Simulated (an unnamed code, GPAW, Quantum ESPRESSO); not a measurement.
# Simulated XPS, UPS and emission spectra of TiS2, part 2 of 8

Wanted: projected DOS of TiS2, weighted into photoemission and X-ray emission spectra, at several levels of theory.

unnamed code, Quantum ESPRESSO 7.5 and GPAW 26.7.0; DFT, PBEsol, plane-wave PAW, default files, scalar-relativistic (the session's first sound run).

So far. Step 2 (Self-consistent run, DOS and bands): At this lattice the functional leaves a pressure of -3.0 GPa, which narrows the bands against the functional's own equilibrium. At the Fermi level the DOS is 0.27 states/eV a cell, a small value.

## 3. With a Hubbard U

This step: DFT, PBEsol+U, plane-wave PAW, default files, scalar-relativistic (unnamed code).

Semilocal functionals spread d and f electrons too much; a Hubbard U localises them.

input.yaml reads:

```yaml
crystal:
  lattice:
    - [3.4205301088, 0.0, 0.0]
    - [-1.7102650544, 2.9622659686, 0.0]
    - [0.0, 0.0, 20.182872]
  atoms:
    - { symbol: Ti, position: [0.0, 0.0, 0.145561] }
    - { symbol: Ti, position: [0.0, 0.0, 0.854439] }
    - { symbol: Ti, position: [0.0, 0.0, 0.5] }
    - { symbol: S, position: [0.6666666667, 0.3333333333, 0.429805] }
    - { symbol: S, position: [0.6666666667, 0.3333333333, 0.075568] }
    - { symbol: S, position: [0.6666666667, 0.3333333333, 0.784249] }
    - { symbol: S, position: [0.3333333333, 0.6666666667, 0.215751] }
    - { symbol: S, position: [0.3333333333, 0.6666666667, 0.924432] }
    - { symbol: S, position: [0.3333333333, 0.6666666667, 0.570195] }
kpoints:
  mp_grid: { grid: [12, 12, 2] }
  band_path:
    path:
      - [[0.0, 0.0, 0.0], [0.5, 0.0, 0.0], [0.333333, 0.333333, 0.0], [0.0, 0.0, 0.0], [0.0, 0.0, 0.5], [0.5, 0.0, 0.5], [0.333333, 0.333333, 0.5], [0.0, 0.0, 0.5]]
      - [[0.5, 0.0, 0.5], [0.5, 0.0, 0.0]]
      - [[0.333333, 0.333333, 0.5], [0.333333, 0.333333, 0.0]]
    npoints: 10
scf:
  occupations: { method: fermi_dirac, width: 0.05 }
  n_extra_bands: 22
hamiltonian:
  xc: pbesol
  pseudopotentials: { kind: paw }
  hubbard: [{ species: Ti, l: d, u_eff: 4 }]
output:
  forces: true
  stress: true
  dos:
    projected: true
    de: 0.05
    e_range: [-28, 12]
    nscf_kmesh: { grid: [18, 18, 4] }
  fatbands: true
```

Command:

```
$ dft run input.yaml --threads 4 --pin off --max-ram 12288MiB --backend cpu --events-out ev --progress --plain --runs-dir out
```

Numbers of over 12 decimals in the logs are rounded to 6 here.

Log:

```text
Ti: projections on atomic orbitals take those of the free atom [Ne] 3s2 3p6 3d2 4s2, of charge +0.00 (hamiltonian.pseudopotentials.projection_atoms); the dataset's partial waves leave at most 4.1e-7 of an orbital's norm unspanned inside its sphere
S: projections on atomic orbitals take those of the free atom [Ne] 3s2 3p4, of charge +0.00 (hamiltonian.pseudopotentials.projection_atoms); the dataset's partial waves leave at most 1.6e-7 of an orbital's norm unspanned inside its sphere
[...]
Crystal: 9 atoms, lattice volume = 204.503 Å³
Basis set: ecut = 420 eV, 3979 PW (Γ), exchange–correlation on 48×48×270 points (8 copies of the dense FFT grid, shifted against one another)
Bands: 58, of which v1, the nominal top of the filled ones, is band 36 counted from 1 (35 counted from 0)
Symmetry: 12 space group operations
[...]
k-points: 38 of 288
[...]
SCF iter   1: F=—  HF=-12733.560141 eV  |F-HF|=—  |Δ(HF+E_count)|=         —  Δρ=4.18e-2  dr2=8.50e0  ethr=3.10e-3  ⟨swp⟩=6.7  Hψ=9863  notcnv=0  defer=108
[...]
SCF iter  12: F=-12732.245886 eV  HF=-12732.245886 eV  |F-HF|=4.71e-9  |Δ(HF+E_count)|=   1.47e-7  Δρ=1.60e-6  dr2=1.10e-8  ethr=1.39e-10  ⟨swp⟩=16.2  Hψ=11727  notcnv=0
SCF 1 converged in 12 iterations: F = -12732.245886 eV  dr2 = 1.10e-8
[...]
NSCF: frozen V_eff on 93 k-points
[...]
SCF converged after 12 iterations
Free energy (F): -12732.245886 eV
[...]
Internal energy: -12732.245635 eV  (E = F + TS)
E sigma→0 (E₀):  -12732.245761 eV
Entropy (-TS):   -0.000251 eV (-0.028 meV/atom)
Fermi energy:    5.977725 eV
[...]
--- Forces (eV/Å), atoms counted from 1 ---
  atom   1  Ti     0.00000000     0.00000000     0.02357936
  atom   2  Ti     0.00000000    -0.00000000    -0.02357936
  atom   3  Ti     0.00000000    -0.00000000     0.00000000
  atom   4  S      0.00000000     0.00000000     0.06635506
  atom   5  S      0.00000000     0.00000000     0.02617793
  atom   6  S      0.00000000     0.00000000     0.04945917
  atom   7  S      0.00000000    -0.00000000    -0.04945917
  atom   8  S     -0.00000000    -0.00000000    -0.02617793
  atom   9  S      0.00000000    -0.00000000    -0.06635506
  max |Σ_I F_I| component: 9.25e-18 eV/Å
--- Stress (GPa, compression-positive) ---
        0.724755      -0.000000       0.000000
       -0.000000       0.724755       0.000000
        0.000000       0.000000      -0.485693
  P = ⅓ Tr σ = 0.3213 GPa (3.213 kbar)
--- Band table (eV; the first three rows and the last of 38) ---
  k-point 0: bands = [... 32 lower, 5.7138, 5.7138, 5.7185, 5.7185, 6.6547, 6.6547, 6.6567, 6.6567, ... 18 higher]
  k-point 1: bands = [... 32 lower, 5.7155, 5.7155, 5.7169, 5.7169, 6.6547, 6.6547, 6.6567, 6.6567, ... 18 higher]
  k-point 2: bands = [... 32 lower, 5.1373, 5.3711, 5.4272, 5.4340, 6.7689, 6.7769, 6.7836, 6.9371, ... 18 higher]
  k-point 37: bands = [... 32 lower, 3.2877, 3.2877, 3.3420, 3.3420, 7.4334, 7.4423, 7.4588, 7.6855, ... 18 higher]
Occupation matrices written to <dir>
```

Run time: 28 s. Hardware: 4 threads of Intel Xeon Platinum 8488C (Sapphire Rapids), shared host; peak memory 1.7 GiB; 1.8 min of CPU time.

This step gave:

| Item | Value |
| --- | --- |
| free energy | -12732.2459 eV |
| energy at zero smearing | -12732.2458 eV |
| Fermi energy | 5.978 eV |
| pressure | 0.3213 GPa |
| gap on the k-mesh | 0.5501 eV |
| zero of energy | valence-band maximum |
| share of occupied states in no projected shell | 0.0107 of the occupied states in the window |
| gap on the path | 0.5501 eV |
| least direct gap on the path | 0.9362 eV |
| valence top on path | 0 eV |

The electronic bands at the labelled points (eV, zero at the valence-band maximum; v1 is the highest filled band, c1 the lowest empty one):

```csv
point,v4,v3,v2,v1,c1,c2,c3,c4
Γ,-0.01,-0.01,0.00,0.00,0.94,0.94,0.94,0.94
M,-1.69,-1.56,-1.48,-1.45,0.56,0.60,0.65,1.90
K,-2.43,-2.43,-2.38,-2.38,1.72,1.72,1.74,1.97
Γ,-0.01,-0.01,0.00,0.00,0.94,0.94,0.94,0.94
A,0.00,0.00,0.00,0.00,0.94,0.94,0.94,0.94
L,-1.67,-1.56,-1.48,-1.45,0.55,0.61,0.64,1.90
H,-2.43,-2.43,-2.38,-2.38,1.72,1.72,1.74,1.97
A,0.00,0.00,0.00,0.00,0.94,0.94,0.94,0.94
jump to L,-1.67,-1.56,-1.48,-1.45,0.55,0.61,0.64,1.90
M,-1.69,-1.56,-1.48,-1.45,0.56,0.60,0.65,1.90
jump to H,-2.43,-2.43,-2.38,-2.38,1.72,1.72,1.74,1.97
K,-2.43,-2.43,-2.38,-2.38,1.72,1.72,1.74,1.97
```

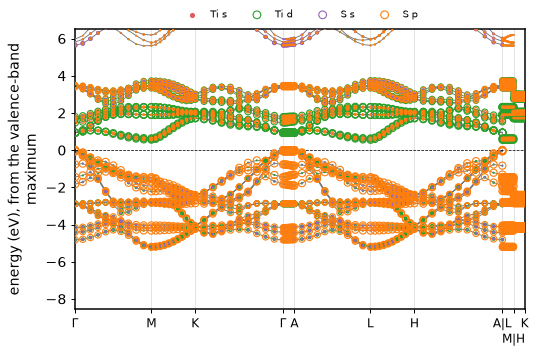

Electronic bands along the path; dots are coloured as in the legend, and their area grows with the weight.

The path shows an indirect gap of 0.55 eV (valence top at Γ, conduction bottom at L). The least direct gap is 0.94 eV.

## 4. With LDA

This step: DFT, LDA, plane-wave PAW, default files, scalar-relativistic (unnamed code).

The run is repeated with LDA on the same cell, to see how much the levels hang on the functional.

Changes to input.yaml since step 3:

```diff
@@ -27,5 +27,4 @@
 hamiltonian:
-  xc: pbesol
+  xc: lda
   pseudopotentials: { kind: paw }
-  hubbard: [{ species: Ti, l: d, u_eff: 4 }]
 output:
```

Log:

```text
[...]
Crystal: 9 atoms, lattice volume = 204.503 Å³
Basis set: ecut = 420 eV, 3979 PW (Γ)
Bands: 58, of which v1, the nominal top of the filled ones, is band 36 counted from 1 (35 counted from 0)
Symmetry: 12 space group operations
[...]
k-points: 38 of 288
[...]
SCF iter   1: F=—  HF=-12579.916453 eV  |F-HF|=—  |Δ(HF+E_count)|=         —  Δρ=6.13e-3  dr2=1.41e-1  ethr=1.77e-3  ⟨swp⟩=6.1  Hψ=9470  notcnv=0  defer=144
[...]
SCF iter   9: F=-12579.897112 eV  HF=-12579.897112 eV  |F-HF|=6.78e-8  |Δ(HF+E_count)|=   3.45e-8  Δρ=3.32e-6  dr2=7.20e-8  ethr=1.39e-10  ⟨swp⟩=13.2  Hψ=10969  notcnv=0
SCF 1 converged in 9 iterations: F = -12579.897112 eV  dr2 = 7.20e-8
[...]
SCF converged after 9 iterations
Free energy (F): -12579.897112 eV
[...]
Internal energy: -12579.886372 eV  (E = F + TS)
E sigma→0 (E₀):  -12579.891742 eV
Entropy (-TS):   -0.010740 eV (-1.193 meV/atom)
Fermi energy:    5.370597 eV
[...]
--- Forces (eV/Å), atoms counted from 1 ---
  atom   1  Ti     0.00000000     0.00000000     0.00509095
  atom   2  Ti     0.00000000    -0.00000000    -0.00509095
  atom   3  Ti    -0.00000000     0.00000000     0.00000000
  atom   4  S      0.00000000     0.00000000     0.49395909
  atom   5  S      0.00000000     0.00000000     0.36897381
  atom   6  S      0.00000000     0.00000000     0.46661047
  atom   7  S      0.00000000    -0.00000000    -0.46661047
  atom   8  S     -0.00000000    -0.00000000    -0.36897381
  atom   9  S     -0.00000000    -0.00000000    -0.49395909
  max |Σ_I F_I| component: 3.70e-17 eV/Å
--- Stress (GPa, compression-positive) ---
       -5.865012       0.000000      -0.000000
       -0.000000      -5.865012       0.000000
        0.000000       0.000000      -4.026783
  P = ⅓ Tr σ = -5.2523 GPa (-52.523 kbar)
--- Band table (eV; the first three rows and the last of 38) ---
  k-point 0: bands = [... 32 lower, 5.4419, 5.4419, 5.4631, 5.4631, 5.7927, 5.7927, 5.8026, 5.8026, ... 18 higher]
  k-point 1: bands = [... 32 lower, 5.4423, 5.4423, 5.4629, 5.4629, 5.7927, 5.7927, 5.8026, 5.8026, ... 18 higher]
  k-point 2: bands = [... 32 lower, 4.7953, 4.9922, 5.0239, 5.0495, 5.9693, 5.9828, 5.9875, 6.1934, ... 18 higher]
  k-point 37: bands = [... 32 lower, 3.0537, 3.0537, 3.1401, 3.1401, 6.4391, 6.4473, 6.4554, 6.8915, ... 18 higher]
```

Wall time 24 s (4 threads); peak memory 1.1 GiB; 92 s of CPU time.

Numbers from this step:

* free energy: -12579.8971 eV
* energy at zero smearing: -12579.8917 eV
* smearing term TS: 0.01074 eV
* Fermi energy: 5.371 eV
* pressure: -5.252 GPa
* zero of energy: Fermi level
* share of occupied states in no projected shell: 0.0095 of the occupied states in the window
* DOS at the Fermi level: 0.3728 states/eV/cell

The electronic bands at the labelled points (eV, zero at the Fermi level; # counts the bands kept):

```csv
point,#21,#22,#23,#24,#25,#26,#27,#28
Γ,0.09,0.09,0.11,0.11,0.44,0.44,0.45,0.45
M,-1.55,-1.39,-1.32,-1.27,0.04,0.08,0.17,1.47
K,-2.29,-2.29,-2.21,-2.21,1.09,1.10,1.10,1.55
Γ,0.09,0.09,0.11,0.11,0.44,0.44,0.45,0.45
A,0.09,0.09,0.11,0.11,0.44,0.44,0.45,0.45
L,-1.54,-1.38,-1.32,-1.27,0.03,0.10,0.17,1.47
H,-2.30,-2.30,-2.21,-2.21,1.09,1.10,1.11,1.54
A,0.09,0.09,0.11,0.11,0.44,0.44,0.45,0.45
jump to L,-1.54,-1.38,-1.32,-1.27,0.03,0.10,0.17,1.47
M,-1.55,-1.39,-1.32,-1.27,0.04,0.08,0.17,1.47
jump to H,-2.30,-2.30,-2.21,-2.21,1.09,1.10,1.11,1.54
K,-2.29,-2.29,-2.21,-2.21,1.09,1.10,1.10,1.55
```

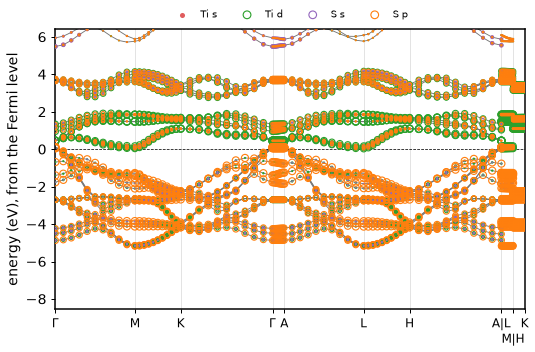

Electronic bands along the path; dots are coloured as in the legend, and their area grows with the weight.

Side by side:

```csv
quantity,this run,base run,difference
DOS at the Fermi level (states/eV/cell),0.3728,0.268,0.105
```

Of the bands kept, 6 cross the Fermi level on this path.

[end of part 2 of 8]

[Logs are printed without paths, hosts, clocks, repeated set-up lines and the standing remarks that a program may print on its own settings, such as how far it seeks lower states.]

[Hosts, paths, dates, database ids (printed as entryN), source tags and the programs' standing remarks are cut or masked in the printed files.]

[Maps of the electrostatic potential energy from the unnamed code leave out the sawtooth potential of an applied field or a dipole correction, so their vacuum need not be flat; work functions include it.]

[Peak lists hold at most the 14 tallest peaks of each spectrum; further lines can be left out.]
